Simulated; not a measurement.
# C2H7BrSi: molecular dynamics (part 1 of 2)

System: C2H7BrSi, SMILES CC[SiH2]Br.
Method: RKS PBE/6-31G*.

The geometry comes from this level: PBE0-D4/def2-TZVP. Figures and captions count atoms from 1; the log counts them from 0 in places.

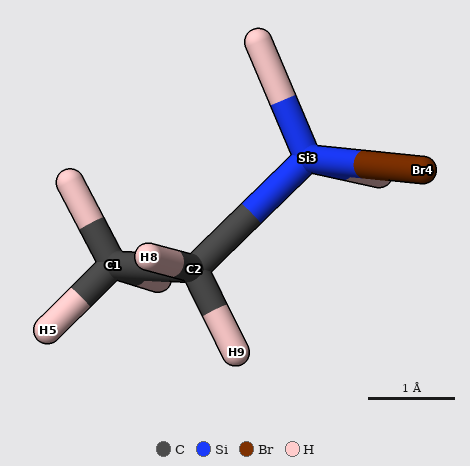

*The structure as given in the input (stick view, seen at a tilt; atoms are numbered from 1 in the order of the input).*

## Input
```yaml
crystal:
  periodic: [false, false, false]
  atoms:
    - {symbol: C, position_ang: [0.066668, 1.467167, 0.047194]}
    - {symbol: C, position_ang: [-0.669426, 0.129251, 0.081715]}
    - {symbol: Si, position_ang: [0.491251, -1.319674, -0.098539]}
    - {symbol: Br, position_ang: [-0.653812, -3.231026, -0.039876]}
    - {symbol: H, position_ang: [-0.628365, 2.303197, 0.154241]}
    - {symbol: H, position_ang: [0.603105, 1.606969, -0.894890]}
    - {symbol: H, position_ang: [0.798073, 1.544909, 0.855799]}
    - {symbol: H, position_ang: [-1.219414, 0.010300, 1.020535]}
    - {symbol: H, position_ang: [-1.412870, 0.071846, -0.719541]}
    - {symbol: H, position_ang: [1.211912, -1.277022, -1.395570]}
    - {symbol: H, position_ang: [1.478278, -1.362818, 1.009332]}
basis:
  gaussian: {orbitals: "6-31G*"}
hamiltonian: {xc: {name: PBE}}
md: {timestep: 2 fs, n_steps: 50, ensemble: nvt_nose_hoover, temperature: 1500, initial_velocities: maxwell_boltzmann, seed: 843}
```

Run on 4 threads of INTEL XEON PLATINUM @ 2.10GHz, 23 GiB of memory available, shared host.

Launched with:
```bash
dft run in.yaml --threads 4 --pin off --events-out ev --progress --plain --max-ram 10444MiB
```

## Log
```
Functional definition: PBE
  name "PBE"
  cite "Perdew, Burke & Ernzerhof, Phys. Rev. Lett. 77, 3865 (1996) doi:10.1103/PhysRevLett.77.3865"
  parent pbe
  parameter kappa = 0.804
  parameter beta = 0.06672455060314922
  exchange = pbe_x(kappa = kappa, mu = beta*pi^2/3)
  correlation = pbe_c(beta = beta)
1206 factors; their error is unknown
mean field evaluation 1: about -80079.6025 eV, gradient 5.5e1 eV
mean field evaluation 2: about -80066.6031 eV, gradient 8.6e1 eV
mean field evaluation 4: about -80087.0731 eV, gradient 4.2e0 eV
mean field evaluation 8: about -80087.1095 eV, gradient 4.4e-2 eV
mean field evaluation 16: about -80087.0328 eV, gradient 7.2e-5 eV
mean field -80087.03282462 eV, -2943.1441713643 hartree, gradient 6.7e-6 eV, S^2 0.000000; 0 other end points of the search recorded, 0 dependent functions left out
the calculation of the forces begins
reference -80087.03285528 eV, -2943.1441724908 hartree; 34, 34 occupied and 64, 64 virtual orbitals, 1206 factors
md step     0: t =     0.00 fs  T =  1500.0 K  F+E_penalty+E_count = -80087.03282462 eV  E_kin = 1.745010 eV  conserved = -80085.28781464 eV  (27 SCF iters)
these checks for a lower state are left out or cut short: starts, cluster_reference, orbital_swaps, neighbouring_geometries, increment
1206 factors; their error is unknown
mean field -80086.45883242 eV, -2943.1230775398 hartree, gradient 1.9e-5 eV, S^2 0.000000; 0 other end points of the search recorded, 0 dependent functions left out
the calculation of the forces begins
reference -80086.45886366 eV, -2943.1230786879 hartree; 34, 34 occupied and 64, 64 virtual orbitals, 1206 factors
md step     1: t =     2.00 fs  T =  1099.7 K  F+E_penalty+E_count = -80086.45883242 eV  E_kin = 1.279370 eV  conserved = -80085.17949625 eV  (28 SCF iters)
[... from here on the SCF iterations and repeated set-up lines of each step are left out, up to the last step ...]
md step     2: t =     4.00 fs  T =   826.1 K  F+E_penalty+E_count = -80086.14572224 eV  E_kin = 0.960979 eV  conserved = -80085.18502543 eV  (28 SCF iters)
md step     3: t =     6.00 fs  T =   851.4 K  F+E_penalty+E_count = -80086.22534612 eV  E_kin = 0.990440 eV  conserved = -80085.23574704 eV  (28 SCF iters)
md step     4: t =     8.00 fs  T =   598.5 K  F+E_penalty+E_count = -80085.86108062 eV  E_kin = 0.696259 eV  conserved = -80085.16643804 eV  (28 SCF iters)
md step     5: t =    10.00 fs  T =   543.1 K  F+E_penalty+E_count = -80085.83242156 eV  E_kin = 0.631846 eV  conserved = -80085.20312235 eV  (28 SCF iters)
md step     6: t =    12.00 fs  T =   636.2 K  F+E_penalty+E_count = -80085.92800316 eV  E_kin = 0.740083 eV  conserved = -80085.19178388 eV  (28 SCF iters)
md step     7: t =    14.00 fs  T =   779.2 K  F+E_penalty+E_count = -80086.09963312 eV  E_kin = 0.906445 eV  conserved = -80085.19901350 eV  (28 SCF iters)
md step     8: t =    16.00 fs  T =   863.4 K  F+E_penalty+E_count = -80086.24026483 eV  E_kin = 1.004442 eV  conserved = -80085.24429735 eV  (28 SCF iters)
md step     9: t =    18.00 fs  T =   721.6 K  F+E_penalty+E_count = -80085.97560127 eV  E_kin = 0.839423 eV  conserved = -80085.14753264 eV  (27 SCF iters)
md step    10: t =    20.00 fs  T =   949.3 K  F+E_penalty+E_count = -80086.34708630 eV  E_kin = 1.104353 eV  conserved = -80085.25753378 eV  (27 SCF iters)
md step    11: t =    22.00 fs  T =   948.2 K  F+E_penalty+E_count = -80086.30373402 eV  E_kin = 1.103120 eV  conserved = -80085.21967142 eV  (27 SCF iters)
md step    12: t =    24.00 fs  T =   596.0 K  F+E_penalty+E_count = -80085.86070819 eV  E_kin = 0.693337 eV  conserved = -80085.19017252 eV  (28 SCF iters)
md step    13: t =    26.00 fs  T =   397.6 K  F+E_penalty+E_count = -80085.60319810 eV  E_kin = 0.462534 eV  conserved = -80085.16615654 eV  (29 SCF iters)
md step    14: t =    28.00 fs  T =   569.9 K  F+E_penalty+E_count = -80085.82094969 eV  E_kin = 0.662999 eV  conserved = -80085.18642058 eV  (27 SCF iters)
md step    15: t =    30.00 fs  T =   950.3 K  F+E_penalty+E_count = -80086.29779952 eV  E_kin = 1.105471 eV  conserved = -80085.22592957 eV  (27 SCF iters)
md step    16: t =    32.00 fs  T =  1008.5 K  F+E_penalty+E_count = -80086.37161158 eV  E_kin = 1.173228 eV  conserved = -80085.23896250 eV  (28 SCF iters)
md step    17: t =    34.00 fs  T =   800.5 K  F+E_penalty+E_count = -80086.04306740 eV  E_kin = 0.931297 eV  conserved = -80085.15911255 eV  (28 SCF iters)
md step    18: t =    36.00 fs  T =   891.6 K  F+E_penalty+E_count = -80086.21056106 eV  E_kin = 1.037234 eV  conserved = -80085.22739111 eV  (28 SCF iters)
md step    19: t =    38.00 fs  T =   812.1 K  F+E_penalty+E_count = -80086.09981107 eV  E_kin = 0.944734 eV  conserved = -80085.21627165 eV  (27 SCF iters)
md step    20: t =    40.00 fs  T =   517.8 K  F+E_penalty+E_count = -80085.70631511 eV  E_kin = 0.602383 eV  conserved = -80085.17100375 eV  (27 SCF iters)
md step    21: t =    42.00 fs  T =   422.6 K  F+E_penalty+E_count = -80085.58875298 eV  E_kin = 0.491633 eV  conserved = -80085.16865794 eV  (27 SCF iters)
md step    22: t =    44.00 fs  T =   630.8 K  F+E_penalty+E_count = -80085.87065539 eV  E_kin = 0.733863 eV  conserved = -80085.21372530 eV  (28 SCF iters)
md step    23: t =    46.00 fs  T =   762.8 K  F+E_penalty+E_count = -80086.01803581 eV  E_kin = 0.887357 eV  conserved = -80085.21515781 eV  (28 SCF iters)
md step    24: t =    48.00 fs  T =   681.5 K  F+E_penalty+E_count = -80085.89402360 eV  E_kin = 0.792808 eV  conserved = -80085.19388857 eV  (27 SCF iters)
md step    25: t =    50.00 fs  T =   811.3 K  F+E_penalty+E_count = -80086.03194441 eV  E_kin = 0.943766 eV  conserved = -80085.18974376 eV  (28 SCF iters)
md step    26: t =    52.00 fs  T =  1085.6 K  F+E_penalty+E_count = -80086.38222728 eV  E_kin = 1.262877 eV  conserved = -80085.23266986 eV  (27 SCF iters)
md step    27: t =    54.00 fs  T =   970.2 K  F+E_penalty+E_count = -80086.22645131 eV  E_kin = 1.128716 eV  conserved = -80085.22413604 eV  (28 SCF iters)
md step    28: t =    56.00 fs  T =   549.6 K  F+E_penalty+E_count = -80085.67085721 eV  E_kin = 0.639375 eV  conserved = -80085.16784754 eV  (28 SCF iters)
md step    29: t =    58.00 fs  T =   351.0 K  F+E_penalty+E_count = -80085.41897957 eV  E_kin = 0.408350 eV  conserved = -80085.15317873 eV  (29 SCF iters)
md step    30: t =    60.00 fs  T =   575.2 K  F+E_penalty+E_count = -80085.71611958 eV  E_kin = 0.669179 eV  conserved = -80085.19621489 eV  (29 SCF iters)
md step    31: t =    62.00 fs  T =   777.1 K  F+E_penalty+E_count = -80085.96621725 eV  E_kin = 0.904027 eV  conserved = -80085.22168844 eV  (27 SCF iters)
md step    32: t =    64.00 fs  T =   820.3 K  F+E_penalty+E_count = -80085.95873855 eV  E_kin = 0.954325 eV  conserved = -80085.17637364 eV  (28 SCF iters)
md step    33: t =    66.00 fs  T =  1048.0 K  F+E_penalty+E_count = -80086.23871750 eV  E_kin = 1.219151 eV  conserved = -80085.20650402 eV  (28 SCF iters)
md step    34: t =    68.00 fs  T =  1165.8 K  F+E_penalty+E_count = -80086.35578122 eV  E_kin = 1.356174 eV  conserved = -80085.20461397 eV  (28 SCF iters)
md step    35: t =    70.00 fs  T =  1014.0 K  F+E_penalty+E_count = -80086.13877672 eV  E_kin = 1.179657 eV  conserved = -80085.18215876 eV  (28 SCF iters)
md step    36: t =    72.00 fs  T =   770.3 K  F+E_penalty+E_count = -80085.83829819 eV  E_kin = 0.896162 eV  conserved = -80085.18018594 eV  (29 SCF iters)
md step    37: t =    74.00 fs  T =   642.3 K  F+E_penalty+E_count = -80085.60156938 eV  E_kin = 0.747250 eV  conserved = -80085.10453513 eV  (28 SCF iters)
md step    38: t =    76.00 fs  T =   932.9 K  F+E_penalty+E_count = -80086.04855981 eV  E_kin = 1.085282 eV  conserved = -80085.22741085 eV  (28 SCF iters)
md step    39: t =    78.00 fs  T =   892.2 K  F+E_penalty+E_count = -80085.95778261 eV  E_kin = 1.037979 eV  conserved = -80085.20032269 eV  (28 SCF iters)
md step    40: t =    80.00 fs  T =   751.5 K  F+E_penalty+E_count = -80085.68739827 eV  E_kin = 0.874288 eV  conserved = -80085.10861177 eV  (28 SCF iters)
md step    41: t =    82.00 fs  T =  1199.5 K  F+E_penalty+E_count = -80086.32529172 eV  E_kin = 1.395409 eV  conserved = -80085.24343346 eV  (27 SCF iters)
md step    42: t =    84.00 fs  T =  1357.0 K  F+E_penalty+E_count = -80086.44261297 eV  E_kin = 1.578664 eV  conserved = -80085.20121005 eV  (26 SCF iters)
md step    43: t =    86.00 fs  T =  1252.7 K  F+E_penalty+E_count = -80086.30954617 eV  E_kin = 1.457267 eV  conserved = -80085.21364467 eV  (27 SCF iters)
md step    44: t =    88.00 fs  T =  1065.9 K  F+E_penalty+E_count = -80086.04019824 eV  E_kin = 1.240054 eV  conserved = -80085.18286086 eV  (27 SCF iters)
md step    45: t =    90.00 fs  T =   868.1 K  F+E_penalty+E_count = -80085.76997270 eV  E_kin = 1.009904 eV  conserved = -80085.16061646 eV  (27 SCF iters)
md step    46: t =    92.00 fs  T =   909.0 K  F+E_penalty+E_count = -80085.83641350 eV  E_kin = 1.057532 eV  conserved = -80085.19589400 eV  (27 SCF iters)
md step    47: t =    94.00 fs  T =   765.6 K  F+E_penalty+E_count = -80085.70096440 eV  E_kin = 0.890683 eV  conserved = -80085.24287662 eV  (27 SCF iters)
md step    48: t =    96.00 fs  T =   531.4 K  F+E_penalty+E_count = -80085.24851260 eV  E_kin = 0.618172 eV  conserved = -80085.07508495 eV  (27 SCF iters)
md step    49: t =    98.00 fs  T =   995.2 K  F+E_penalty+E_count = -80085.94272362 eV  E_kin = 1.157748 eV  conserved = -80085.24413547 eV  (27 SCF iters)
these checks for a lower state are left out or cut short: starts, cluster_reference, orbital_swaps, neighbouring_geometries, increment
1206 factors; their error is unknown
mean field -80085.96380084 eV, -2943.1048854650 hartree, gradient 1.6e-5 eV, S^2 0.000000; 0 other end points of the search recorded, 0 dependent functions left out
the calculation of the forces begins
reference -80085.96383101 eV, -2943.1048865738 hartree; 34, 34 occupied and 64, 64 virtual orbitals, 1206 factors
1206 factors; their error is unknown
mean field evaluation 416: about -80085.9636 eV, gradient 3.0e-1 eV
mean field -80085.96380084 eV, -2943.1048854650 hartree, gradient 2.4e-5 eV, S^2 0.000000; 1 other end points of the search recorded, 0 dependent functions left out
the calculation of the forces begins
reference -80085.96383101 eV, -2943.1048865738 hartree; 34, 34 occupied and 64, 64 virtual orbitals, 1206 factors
md step    50: t =   100.00 fs  T =  1090.3 K  F+E_penalty+E_count = -80085.96380084 eV  E_kin = 1.268343 eV  conserved = -80085.17425732 eV  (27 SCF iters)
```

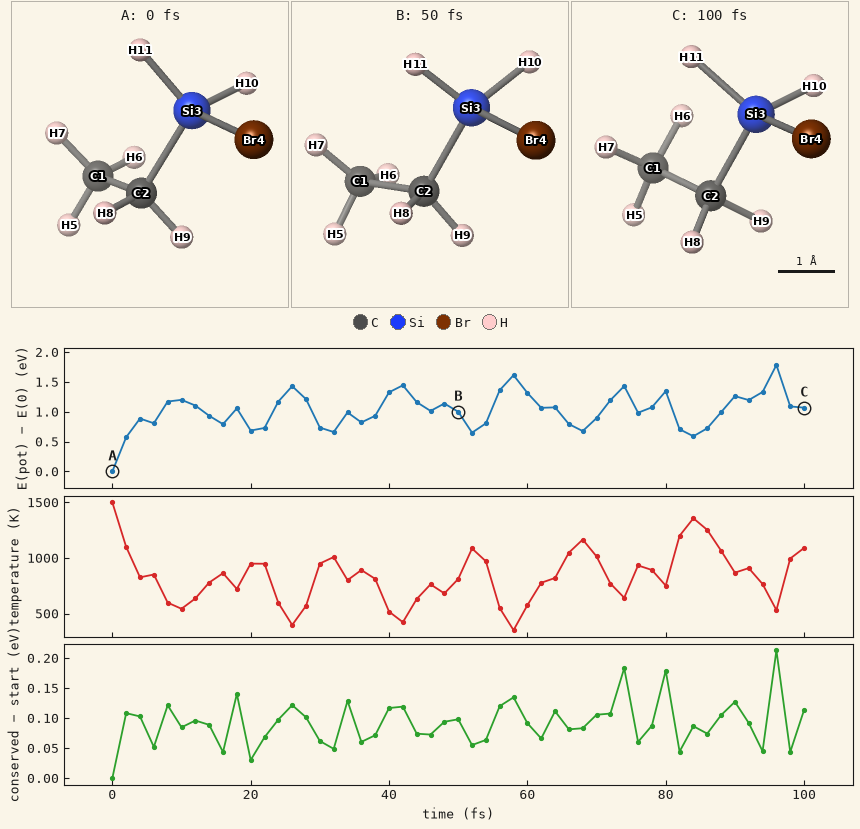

*Frames of the molecular dynamics (ball-and-stick, seen at a tilt) above the curves, on which the letters mark them.*

The trajectory kept here has 51 frames over 100 fs. The temperature starts at 1500 K, ranges from 351 to 1500 K and averages 892 K over the second half. The potential energy ends 1.069 eV above its first value. The conserved quantity stays within 0.21 eV. After an unweighted best fit of the last frame on the first, the root-mean-square displacement is 0.39 Å, and H11 has moved furthest (0.71 Å).

```
Total energy: -80085.96383101 eV, -2943.1048865738 hartree
Atom 0 at     0.122245     1.279488     0.252686 Å, force     1.973082     0.640685    -0.485695 eV/Å
Atom 1 at    -0.716273     0.113340    -0.103956 Å, force    -2.570908    -1.013019    -2.321153 eV/Å
Atom 2 at     0.393283    -1.377123    -0.178445 Å, force     1.902027     2.925664     1.468652 eV/Å
Atom 3 at    -0.620679    -3.172221    -0.010303 Å, force    -1.747990    -3.326877     0.632780 eV/Å
Atom 4 at    -0.471077     2.219506     0.082071 Å, force     0.952485    -0.224029    -0.003839 eV/Å
Atom 5 at     1.148538     1.175580    -0.432775 Å, force    -2.204348     0.978980     1.741373 eV/Å
Atom 6 at     0.382199     1.181351     1.345346 Å, force     0.213206     0.430525    -0.758633 eV/Å
Atom 7 at    -1.682549     0.018370     0.491389 Å, force     0.987989    -0.033366    -0.398087 eV/Å
Atom 8 at    -1.066951     0.177068    -1.236727 Å, force     0.308065     0.135744     1.796268 eV/Å
Atom 9 at     1.028625    -1.493776    -1.457350 Å, force     0.738153     0.204511    -1.176023 eV/Å
Atom 10 at     1.491059    -1.015615     0.883873 Å, force    -0.551760    -0.718819    -0.495644 eV/Å
Dipole moment:    -0.066485     0.280408    -0.023998 e Å
```

## Trajectory as extended XYZ (Å, eV, eV/Å), 19 of the 51 frames kept, from step=0 to step=50
```
11
Properties=species:S:1:pos:R:3:forces:R:3 step=0 time_fs=0.0 energy=-80087.03283 temperature=1500.0
C     0.0667    1.4672    0.0472    0.0115  -0.0424  -0.0028
C    -0.6694    0.1293    0.0817   -0.0161   0.0580   0.0038
Si    0.4913   -1.3197   -0.0985    0.1224  -0.0228  -0.0143
Br   -0.6538   -3.2310   -0.0399   -0.2152  -0.3952   0.0098
H    -0.6284    2.3032    0.1542   -0.2380   0.2963   0.0370
H     0.6031    1.6070   -0.8949    0.1795   0.0662  -0.3167
H     0.7981    1.5449    0.8558    0.2452   0.0454   0.2734
H    -1.2194    0.0103    1.0205   -0.1946  -0.0256   0.3010
H    -1.4129    0.0718   -0.7195   -0.2561  -0.0060  -0.2521
H     1.2119   -1.2770   -1.3956    0.1572   0.0206  -0.2319
H     1.4783   -1.3628    1.0093    0.2043   0.0055   0.1927
11
Properties=species:S:1:pos:R:3:forces:R:3 step=3 time_fs=6.0 energy=-80086.22535 temperature=851.4
C     0.1071    1.5815    0.1062   -2.5290  -1.4366  -2.9412
C    -0.6569    0.0945    0.0456    0.0206   2.5286   1.2344
Si    0.4755   -1.3472   -0.0972    1.4923  -0.0610  -1.0644
Br   -0.6522   -3.2369   -0.0366   -0.5588  -0.7776  -0.0919
H    -0.7713    2.2745    0.0992    0.5285   0.0188   0.7571
H     0.3073    1.6165   -1.0363    1.2519   0.5571   1.7430
H     0.8645    1.8532    0.8626    0.0002  -0.4066  -0.4656
H    -1.3286    0.0026    0.9284    0.1215  -0.0992  -0.2194
H    -1.3048    0.2417   -0.8547    0.2341  -0.5908   0.4031
H     1.1870   -1.2020   -1.4724   -0.3065  -0.2001   0.6973
H     1.5538   -1.6013    0.9363   -0.2547   0.4675  -0.0525
11
Properties=species:S:1:pos:R:3:forces:R:3 step=6 time_fs=12.0 energy=-80085.92800 temperature=636.2
C     0.0850    1.6532    0.1095   -2.0751  -1.0428   0.9091
C    -0.6343    0.1254    0.0409   -0.1544   1.8485   1.4104
Si    0.4699   -1.3743   -0.1117    2.1331   0.1853   2.0985
Br   -0.6529   -3.2462   -0.0338   -0.7301  -0.9024  -0.1242
H    -0.8305    2.2965    0.2668    0.9484  -0.1090  -0.0556
H     0.4214    1.8038   -0.8830    0.4320   0.3963  -1.5380
H     0.9279    2.0292    0.7458   -0.6413  -1.0710   0.3285
H    -1.4650   -0.0336    0.8304    1.2202   0.4427  -0.8166
H    -1.1579    0.2452   -0.9316   -0.0377  -0.4250   0.1834
H     1.1035   -1.1864   -1.3974    0.5980  -0.1528  -0.9709
H     1.7126   -1.7074    1.0236   -1.6931   0.8303  -1.4246
```

Timing: the run behind this (11 atoms in its input) took 36 s of wall time on 4 threads of Intel Xeon Platinum 8581C. The machine was shared, so the time is rough. The program was a development build.
